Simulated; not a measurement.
# CaO (Lime, Fm-3m): modes against biaxial strain in the (111) plane, part 3 of 3

Wanted: the shifts of the zone-centre modes of CaO (Lime, Fm-3m) with strain.

DFT PBE, scalar-relativistic, plane waves, PAW; PAW set soft_1.

So far, highest optical mode at the zone centre (no LO-TO term) (cm⁻¹): step 4 (zone-centre response at rest) 255; step 6 (strain 4 %) 211.

## 8. Zone-centre modes of the member: biaxial strain of -4 % in the (111) plane

The zone-centre modes follow for biaxial strain of -4 % in the (111) plane, with the response to a field.

input.yaml reads:

```yaml
crystal:
  lattice:
    - [0.0988392533, 2.4176256784, 2.4176256784]
    - [2.4176256784, 0.0988392533, 2.4176256784]
    - [2.4176256784, 2.4176256784, 0.0988392533]
  atoms:
    - { symbol: O, position: [0.5, 0.5, 0.5] }
    - { symbol: Ca, position: [0.0, 0.0, 0.0] }
kpoints:
  mp_grid: { grid: [8, 8, 8] }
hamiltonian:
  xc: pbe
  pseudopotentials: { kind: paw, paw: { folder: soft_1 } }
scf:
  occupations: { method: fixed }
output:
  eigenvalues: true
phonons:
  method: dfpt
  dielectric: true
  rigid_motions: translations
```

Command:

```bash
> dft run input.yaml --threads 4 --pin off --max-ram 10240MiB --backend cpu --events-out ev --progress --plain --runs-dir out
```

Numbers of over 12 decimals in the logs are rounded to 6 here.

What it wrote:

```text
[...]
Crystal: 2 atoms, lattice volume = 26.529 Å³
Basis set: ecut = 420 eV, 531 PW (Γ), exchange–correlation on 48×48×48 points (8 copies of the dense FFT grid, shifted against one another)
Bands: 12, of which v1, the nominal top of the filled ones, is band 8 counted from 1 (7 counted from 0)
Symmetry: 12 space group operations
k-points: 150 of 512 (irreducible under 2 space group operations, time reversal used)
[...]
optical modes at Γ + LO–TO along q̂ = [1.0000, 0.0000, 0.0000]:
      ω (cm⁻¹)  modes    IR ((D/Å)²/amu)
[...]
optical modes at Γ + LO–TO along q̂ = [0.0000, 1.0000, 0.0000]:
      ω (cm⁻¹)  modes    IR ((D/Å)²/amu)
[...]
571.17      1            11.4283
  optical modes at Γ + LO–TO along q̂ = [0.0000, 0.0000, 1.0000]:
      ω (cm⁻¹)  modes    IR ((D/Å)²/amu)
        291.86      1            11.0464
        297.06      1            11.7165
        571.17      1            11.4283
[key lines of the parts left out:]
SCF converged after 8 iterations
Free energy (F): -2387.657977 eV
Fermi energy:    8.312499 eV
```

It took 9.5 s on 4 threads of Arm Neoverse V1, shared host; peak memory 0.46 GiB.

This step gave:

| Property | Result |
| --- | --- |
| sum-rule residual before enforcement | 3.03e-4 eV/Å² |
| miss of the charge sum rule | 7.28e-4 e |
| estimated error of the dielectric tensor | 0.008986 |
| estimated error of the Born charges | 0.01109 e |
| highest optical mode at the zone centre (no LO-TO term) | 299.9 cm⁻¹ |
| lowest optical zone-centre mode | 291.9 cm⁻¹ |
| mean high-frequency dielectric constant | 3.828 |
| largest Born charge (third of the trace) | -2.376 e |
| mean static dielectric constant | 14.38 |
| top of the zone-centre spectrum with the field | 571.2 cm⁻¹ |

Without the LO-TO term. Patterns of degenerate modes are one choice out of their space. Modes at Γ, with each element's share of the kinetic energy:

```csv
mode,frequency (cm⁻¹),symmetry,O %,Ca %
1,0.0,acoustic,29,71
2,0.0,acoustic,29,71
3,0.0,acoustic,29,71
4,291.9,Eu,71,29
5,291.9,Eu,71,29
6,299.9,A2u,71,29
```

Transverse modes. Lines of the infrared spectrum (strongest = 100):

```csv
position (cm⁻¹),label,relative intensity
292,Eu,100
300,A2u,55
```

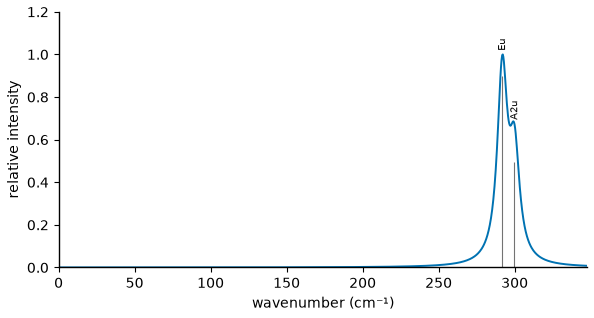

The infrared spectrum, broadened with Lorentzians of width 8 cm⁻¹; bars mark the lines.

Without the LO-TO term the lowest optical mode is real, 292 cm⁻¹, and the highest lies at 299.9 cm⁻¹.

For the highest optical mode at the zone centre (no LO-TO term), step 4 gave 255 cm⁻¹; this run, with strain -4 %, gives 300 cm⁻¹ (+18 %).

## 9. The series together

The members are set side by side, also those not shown above.

Stress is positive in compression; energies are extrapolated to zero smearing, and E0 is that at rest; the axis is the normal of the plane; the edges not held and the atoms are relaxed in each cell. State of the crystal along the series:

```csv
strain (%),in-plane stress (GPa),free strain along [111] (%),E - E0 (meV/atom),gap on mesh (eV),ε∞ along the axis,"ε∞ across the axis, mean",ε0 along the axis,"ε0 across the axis, mean","largest Born charge in size, a third of the trace (e)"
-4,10.63,2.138,35.29,3.529,3.919,3.783,14.73,14.21,2.376
-3,7.708,1.599,19.45,3.571,3.879,3.78,15.12,14.68,2.369
-2,4.967,1.062,8.462,3.607,3.844,3.78,15.58,15.26,2.362
-1,2.398,0.529,2.064,3.635,3.814,3.782,16.12,15.94,2.356
0,-0.005299,0,0,3.658,3.787,3.787,16.76,16.76,2.352
1,-2.246,-0.5336,1.999,3.624,3.764,3.794,17.5,17.76,2.348
2,-4.335,-1.066,7.834,3.588,3.745,3.803,18.36,18.96,2.345
3,-6.276,-1.603,17.3,3.55,3.731,3.814,19.36,20.42,2.343
4,-8.075,-2.145,30.15,3.511,3.72,3.827,20.54,22.24,2.342
```

Without the LO-TO term; optical modes are counted from below at rest and tracked from member to member by their patterns, and modes that stay within 0.3 cm⁻¹ of each other stand once; labels, where given, are those at rest; the edges not held and the atoms are relaxed in each cell. Optical modes along the series:

```csv
strain (%),"optical mode 1 T1u, singlet (cm⁻¹)","optical mode 2 T1u, doublet (cm⁻¹)"
-4,299.9,291.9
-3,288.6,283.5
-2,277.4,274.5
-1,266.2,265.1
0,255.1,255.1
1,244.1,244.6
2,233.1,233.6
3,222.1,222.1
4,211.2,210
```

Value and slope at zero strain of a cubic (a lower polynomial where under five rows exist) through the rows within 2 % of rest. Slopes at rest:

```csv
mode,frequency (cm⁻¹),shift per percent of strain (cm⁻¹),shift per GPa of compressive stress (cm⁻¹)
"optical mode 1 T1u, singlet",255.1,-11.1,4.78
"optical mode 2 T1u, doublet",255.1,-10.23,4.41
```

## 10. Outcome

```yaml
members: 9
highest_optical_mode_at_the_zone_centre_no_lo_to_term_at_rest: 255.1 cm⁻¹
biaxial_modulus_in_the_111_plane: 232 GPa
optical_mode_1_t1u_singlet_shift_per_percent: -11.10 cm⁻¹
optical_mode_2_t1u_doublet_shift_per_percent: -10.23 cm⁻¹
```

**Reading.** The stress changes by 2.32 GPa for each percent, a biaxial modulus of 232 GPa in the (111) plane. For each percent the free edge responds with -0.53 %. The strain lowers the symmetry: the level at 255.1 cm⁻¹ splits, into 299.9 and 291.9 cm⁻¹ at -4 %. The fastest shift in the table of slopes is -11.1 cm⁻¹ for each percent (optical mode 1 T1u, singlet), or 4.8 cm⁻¹ for each GPa of compressive stress. For small strain, the measured shift of a line that Raman or infrared light can see, divided by its slope, estimates the stress, if the state of stress is of this kind. For infrared-active modes these slopes hold for the transverse lines; longitudinal ones carry the field and shift otherwise. These are harmonic frequencies at zero temperature: anharmonic shifts, linewidths and thermal expansion are left out. Only the zone centre was solved, so an instability at another wavevector cannot show here.

[Logs are printed without paths, hosts, clocks, repeated set-up lines and the standing remarks that a program may print on its own settings, such as how far it seeks lower states.]

[Hosts, paths, dates, database ids (printed as entryN), source tags and the programs' standing remarks are cut or masked in the printed files.]
